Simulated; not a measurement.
# MgO: superlattices, part 3 of 4

Aim: for MgO, find the formation energy and gap of short-period superlattices. The parent is relaxed first.

DFT PBE, scalar-relativistic, plane waves, PAW. The steps go on from the part before.

**4. The partner compound**

ZnO is put into the same structure and relaxed.

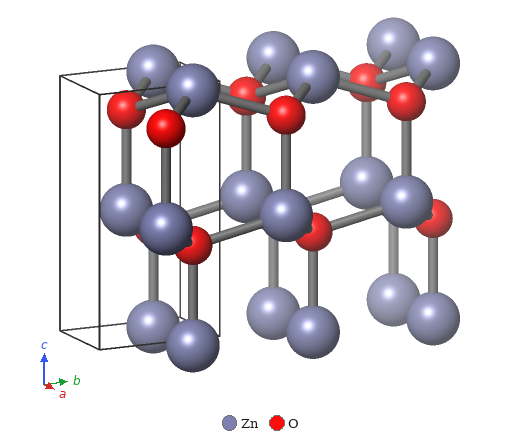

As built, seen slightly off an axis (zinc blue, oxygen red). 2×3×1 cells are drawn; atoms on the faces stand again on the opposite ones.

**5. Probe: one point at the start (ZnO)**

input.yaml reads:

```yaml
crystal:
  lattice:
    - [3.3240195194, 0.0, 0.0]
    - [-1.6620097597, 2.8786853465, 0.0]
    - [0.0, 0.0, 5.1319182832]
  atoms:
    - { symbol: Zn, position: [0.3333333333, 0.6666666667, 0.006183244] }
    - { symbol: Zn, position: [0.6666666667, 0.3333333333, 0.506183244] }
    - { symbol: O, position: [0.3333333333, 0.6666666667, 0.398416756] }
    - { symbol: O, position: [0.6666666667, 0.3333333333, 0.898416756] }
basis:
  ecutwfc: 420
kpoints:
  mp_grid: { grid: [6, 6, 4] }
hamiltonian:
  xc: pbe
scf:
  occupations: { method: gaussian, width: 0.1 }
output:
  forces: true
  stress: true
  eigenvalues: true
```

Launch:

```
$ dft run input.yaml --threads 2 --pin off --max-ram 5120MiB --backend cpu --events-out ev --progress --plain --runs-dir out
```

Log (excerpt; [...] marks lines left out):

```text
[...]
SCF converged after 7 iterations
Free energy (F): -7773.669999 eV
[...]
E sigma→0 (E₀):  -7773.669999 eV
Fermi energy:    7.140068 eV
[...]
--- Forces (eV/Å), atoms counted from 1 ---
  atom   1  Zn     0.00000000    -0.00000000     0.04166340
  atom   2  Zn     0.00000000     0.00000000     0.04166340
  atom   3  O     -0.00000000     0.00000000    -0.04167299
[...]
--- Stress (GPa, compression-positive) ---
       -0.980154       0.000000      -0.000000
        0.000000      -0.980154      -0.000000
        0.000000       0.000000       2.748335
  P = ⅓ Tr σ = 0.2627 GPa (2.627 kbar)
--- Band table (eV; the first three rows and the last of 21) ---
  k-point 0: bands = ["-11.0543", "-10.3206", "1.1835", "1.1835", "1.3333", "1.3333", "1.3851", "1.5524", "2.2730", "2.2730", "2.4892", "2.4892", "2.7832", "5.9823", "5.9823", "6.6571", "6.7386", "6.7386", "7.5331", "11.7044", "15.1970", "19.1434"]
[...]
```

Run time: 1.4 s. Hardware: 2 threads of Arm Neoverse V1, shared host; peak memory 0.31 GiB.

The probe gives pressure 0.3 GPa, largest force 0.04 eV/Å, gap on this mesh 0.79 eV. By this gap the next run takes a mesh of 12×12×6 and a smearing of 0.02 eV.

**6. Relaxing cell and atoms (ZnO)**

input.yaml, as its differences from that of step 5:

```diff
@@ -13,3 +13,3 @@
 kpoints:
-  mp_grid: { grid: [6, 6, 4] }
+  mp_grid: { grid: [12, 12, 6] }
 hamiltonian:
@@ -17,3 +17,3 @@
 scf:
-  occupations: { method: gaussian, width: 0.1 }
+  occupations: { method: gaussian, width: 0.02 }
 output:
@@ -22 +22,6 @@
   eigenvalues: true
+relax:
+  adjacent_minimum: "off"
+  f_tol: 0.005
+  max_steps: 80
+  cell: { stress_tol: 0.05 }
```

Launch:

```
$ dft run input.yaml --threads 2 --pin off --max-ram 5120MiB --backend cpu --events-out ev --progress --plain --runs-dir out
```

Log (excerpt; [...] marks lines left out):

```text
Warning: RAYON_NUM_THREADS=2 ignored (pool sized by the plan → 2); use --threads N
[...]
Pseudopotentials: kind: paw
Pseudopotential: Zn, paw, valence charge 12, recommended cutoff 420 eV (normal), Zn.paw
Pseudopotential: O, paw, valence charge 6, recommended cutoff 420 eV (normal), O.paw
Functional definition: PBE
[...]
Crystal: 4 atoms, lattice volume = 49.106 Å³
[...]
relax step   5: F+E_penalty+E_count = -7773.69058734 eV  Δ(F+E_penalty+E_count) = -2.664e-5 eV  max|allowed force component| = 1.289e-4 eV/Å  Δτ_max = 0.0010 Å  P = +0.002 GPa  Ω = 49.278 Å³  energy of the carried Pulay correction = -7.580e-4 eV  (4 SCF iters, dr2 threshold 5.62e-8 eV, accepted)
[...]
SCF iter   3: F=—  HF=-7773.692984 eV  |F-HF|=—  |Δ(HF+E_count)|=   2.10e-4  Δρ=4.53e-5  dr2=3.50e-7  ethr=4.62e-9  ⟨swp⟩=2.0  Hψ=3040  notcnv=0
```

**7. The log goes on: the second end member**

Output, continued (excerpt; [...] marks lines left out):

```text
SCF iter   4: F=—  HF=-7773.692988 eV  |F-HF|=—  |Δ(HF+E_count)|=   3.87e-6  Δρ=5.97e-6  dr2=6.40e-9  ethr=9.72e-10  ⟨swp⟩=2.1  Hψ=2922  notcnv=0
[...]
relax step   6: F+E_penalty+E_count = -7773.69298810 eV  Δ(F+E_penalty+E_count) = -2.401e-3 eV  max|allowed force component| = 1.520e-3 eV/Å  Δτ_max = 0.0000 Å  P = +0.070 GPa  Ω = 49.278 Å³  stress off target by 3.35e-1 GPa  SCF on the basis re-selected at this cell (its energy is not [...]
    - [3.2799996863253, 0.0, 0.0]
    - [-1.63999984316265, 2.8405630527627, -1.0093247558405826e-34]
    - [0.0, -3.5987067322270736e-34, 5.292243571433403]
  atoms:
    - { symbol: Zn, position: [0.3333333333333333, 0.6666666666666666, 0.012707292405774692] }
    - { symbol: Zn, position: [0.6666666666666666, 0.3333333333333333, 0.5127072924057747] }
    - { symbol: O, position: [0.3333333333333333, 0.6666666666666666, 0.3918927075942253] }
    - { symbol: O, position: [0.6666666666666666, 0.3333333333333333, 0.8918927075942255] }
```

It took 40 s on 2 threads of Arm Neoverse V1, shared host; peak memory 0.4 GiB.

Step by step:

```
step  energy from step 1 (eV/cell)  largest force component (eV/Å)  pressure (GPa)  volume (Å³)
   1                        0.0000                          0.0418            0.27        49.11
   2                       -0.0118                          0.0652           -0.05        49.27
   3                       -0.0177                          0.0550           -0.13        49.33
   4                       -0.0185                          0.0135            0.01        49.28
   5                       -0.0185                          0.0001            0.00        49.28
   6                       -0.0209                          0.0015            0.07        49.28
   7                       -0.0209                          0.0000            0.00        49.31
   8                       -0.0211                          0.0001            0.00        49.31
```

Step 1 is the start. Steps 6, 8 repeat the geometry before on a plane-wave basis chosen anew for that cell, so the energy can jump there without any move; the table keeps such jumps.

| input's cell | before | after | change |
| --- | --- | --- | --- |
| a (Å) | 3.324 | 3.280 | -1.3 % |
| b (Å) | 3.324 | 3.280 | -1.3 % |
| c (Å) | 5.132 | 5.292 | +3.1 % |
| volume (Å³/atom) | 12.28 | 12.33 | +0.4 % |

The largest move, 0.03 Å, apart from the change of the cell, is shared by several atoms, Zn2 among them.

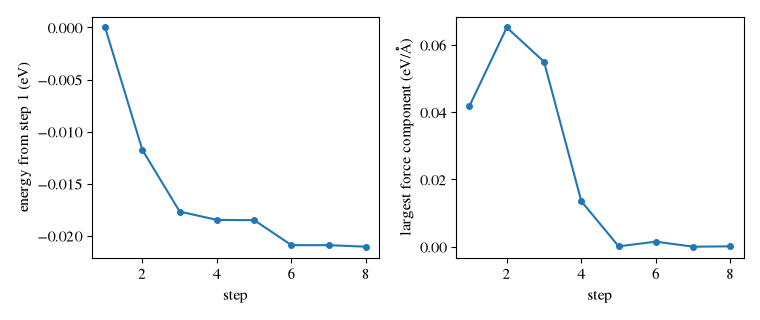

Energy and largest force along the relaxation.

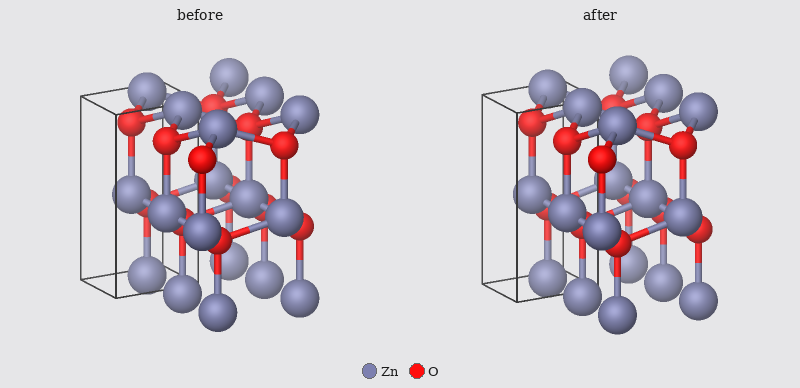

Before and after, at one scale, seen slightly off an axis. 3×2×1 cells are drawn; atoms on the faces stand again on the opposite ones.

**8. Changing settings: occupations.method cold, occupations.width 0.1**

input.yaml reads:

```yaml
crystal:
  lattice:
    - [3.2799996863, 0.0, 0.0]
    - [-1.6399998432, 2.8405630528, 0.0]
    - [0.0, 0.0, 5.2922435714]
  atoms:
    - { symbol: Zn, position: [0.3333333333, 0.6666666667, 0.0127072924] }
    - { symbol: Zn, position: [0.6666666667, 0.3333333333, 0.5127072924] }
    - { symbol: O, position: [0.3333333333, 0.6666666667, 0.3918927076] }
    - { symbol: O, position: [0.6666666667, 0.3333333333, 0.8918927076] }
basis:
  ecutwfc: 420
kpoints:
  mp_grid: { grid: [12, 12, 6] }
hamiltonian:
  xc: pbe
scf:
  occupations: { method: cold, width: 0.1 }
output:
  forces: true
  eigenvalues: true
  stress: true
```

Launch:

```
$ dft run input.yaml --threads 2 --pin off --max-ram 5120MiB --backend cpu --events-out ev --progress --plain --runs-dir out
```

Log (excerpt; [...] marks lines left out):

```text
Warning: RAYON_NUM_THREADS=2 ignored (pool sized by the plan → 2); use --threads N
[...]
Pseudopotentials: kind: paw
Pseudopotential: Zn, paw, valence charge 12, recommended cutoff 420 eV (normal), Zn.paw
Pseudopotential: O, paw, valence charge 6, recommended cutoff 420 eV (normal), O.paw
Functional definition: PBE
[...]
Crystal: 4 atoms, lattice volume = 49.308 Å³
[...]
--- Stress (GPa, compression-positive) ---
       -0.020470       0.000000      -0.000000
        0.000000      -0.020470       0.000000
       -0.000000       0.000000       0.027092
  P = ⅓ Tr σ = -0.0046 GPa (-0.046 kbar)
--- Band table (eV; the first three rows and the last of 76) ---
  k-point 0: bands = ["-11.0947", "-10.4253", "1.1619", "1.1619", "1.2024", "1.3426", "1.3434", "1.3434", "2.2359", "2.2359", "2.4280", "2.4280", "2.6949", "5.9564", "5.9564", "6.6277", "6.7066", "6.7066", "7.4509", "11.8191", "14.7859", "19.4589"]
[...]
```

Wall time 5 s (2 threads of Arm Neoverse V1, shared host); peak memory 0.37 GiB.

```
    run     ending       energy change  pressure (GPa)  gap (eV)  force (eV/Å)  cycles  time
 step 6  converged                   0             0.0      0.74          0.00       -  40 s
variant  converged  0.0 meV/atom (σ→0)             0.0      0.74          0.00       6   5 s
```

The changed input (smearing) leaves the energy the same to the digits printed.

**9. Next: the 2/4 superlattice along [001]**

m/n counts planes of the exchanged element. Cell and atoms relax; the formation energy counts from both relaxed end members (-1247.0020 eV an atom, and -1943.4233 eV an atom for ZnO).

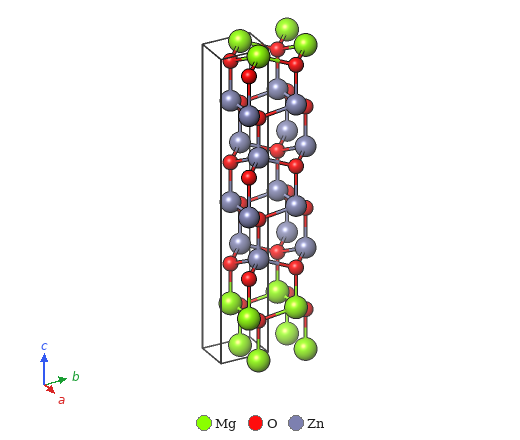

The cell before any run, seen slightly off an axis (magnesium green, oxygen red, zinc blue). 2×2×1 cells are drawn; atoms on the faces stand again on the opposite ones.

**10. Relaxation**

input.yaml reads:

```yaml
crystal:
  lattice:
    - [3.3240724785, 0.0, 0.0]
    - [-1.6620362392, 2.8787312104, 0.0]
    - [0.0, 0.0, 15.3960001384]
  atoms:
    - { symbol: Mg, position: [0.3333333333, 0.6666666667, 0.0020610813] }
    - { symbol: Mg, position: [0.6666666667, 0.3333333333, 0.168727748] }
    - { symbol: O, position: [0.3333333333, 0.6666666667, 0.1328055853] }
    - { symbol: O, position: [0.6666666667, 0.3333333333, 0.299472252] }
    - { symbol: Zn, position: [0.3333333333, 0.6666666667, 0.3353944147] }
    - { symbol: Zn, position: [0.6666666667, 0.3333333333, 0.5020610813] }
    - { symbol: O, position: [0.3333333333, 0.6666666667, 0.4661389187] }
    - { symbol: O, position: [0.6666666667, 0.3333333333, 0.6328055853] }
    - { symbol: Zn, position: [0.3333333333, 0.6666666667, 0.668727748] }
    - { symbol: Zn, position: [0.6666666667, 0.3333333333, 0.8353944147] }
    - { symbol: O, position: [0.3333333333, 0.6666666667, 0.799472252] }
    - { symbol: O, position: [0.6666666667, 0.3333333333, 0.9661389187] }
basis:
  ecutwfc: 420
kpoints:
  mp_grid: { grid: [12, 12, 2] }
hamiltonian:
  xc: pbe
scf:
  occupations: { method: gaussian, width: 0.02 }
output:
  forces: true
  stress: true
  eigenvalues: true
  populations: true
relax:
  adjacent_minimum: "off"
  f_tol: 0.01
  max_steps: 45
  cell: { stress_tol: 0.05 }
```

Launch:

```
$ dft run input.yaml --threads 2 --pin off --max-ram 5120MiB --backend cpu --events-out ev --progress --plain --runs-dir out
```

Log (excerpt; [...] marks lines left out):

```text
Warning: RAYON_NUM_THREADS=2 ignored (pool sized by the plan → 2); use --threads N
[...]
Pseudopotentials: kind: paw
Pseudopotential: Mg, paw, valence charge 10, recommended cutoff 420 eV (normal), Mg.paw
Pseudopotential: O, paw, valence charge 6, recommended cutoff 420 eV (normal), O.paw
Pseudopotential: Zn, paw, valence charge 12, recommended cutoff 420 eV (normal), Zn.paw
Functional definition: PBE
[...]
Crystal: 12 atoms, lattice volume = 147.326 Å³
[...]
relax step   6: F+E_penalty+E_count = -20535.40544778 eV  Δ(F+E_penalty+E_count) = +2.346e-5 eV  max|allowed force component| = 1.324e-3 eV/Å  Δτ_max = 0.0010 Å  P = -0.009 GPa  Ω = 147.385 Å³  energy of the carried Pulay correction = -2.314e-4 eV  (6 SCF iters, dr2 threshold 1.41e-8 eV, accepted)
[...]
SCF iter   3: F=—  HF=-20535.408041 eV  |F-HF|=—  |Δ(HF+E_count)|=   3.74e-4  Δρ=2.50e-5  dr2=4.37e-7  ethr=1.93e-9  ⟨swp⟩=2.0  Hψ=4102  notcnv=0
```

(Continued in part 4 of 4.)
